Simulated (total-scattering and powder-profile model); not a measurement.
# A simulated diffractometer scan of CaSi₂

CaSi₂ (space group R3̄m, No. 166), a = 3.838 Å and c = 15.836 Å (computed by DFT). The scan is simulated, not measured: kinematic lines for Cu Kα₁ and Kα₂ radiation, an instrument's peak width, crystallites of 25 nm, a background and counting noise; each point is the mean of five steps.

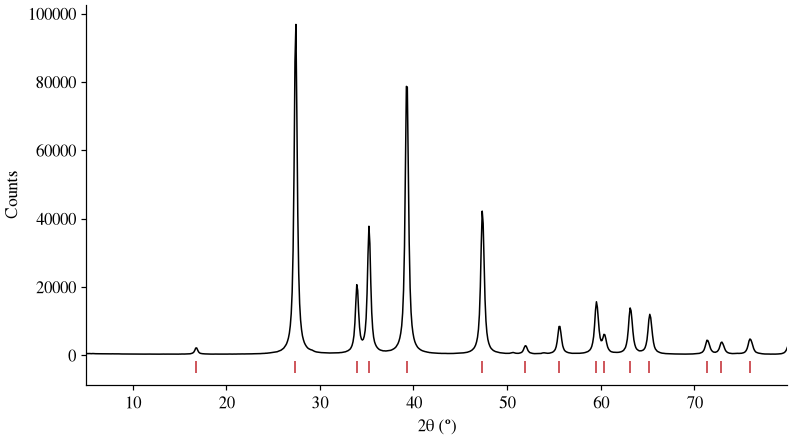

The ticks mark the lines that reach 0.4 % of the strongest; all 13 that reach 3 % of the strongest form maxima of their own. The highest peak, at 27.42°, is (101) with d = 3.253 Å. Kα₂ sets a second peak of half the height beside each line, 0.22° higher for (211) at 75.9°, where a line is 0.44° wide, so that the two merge.
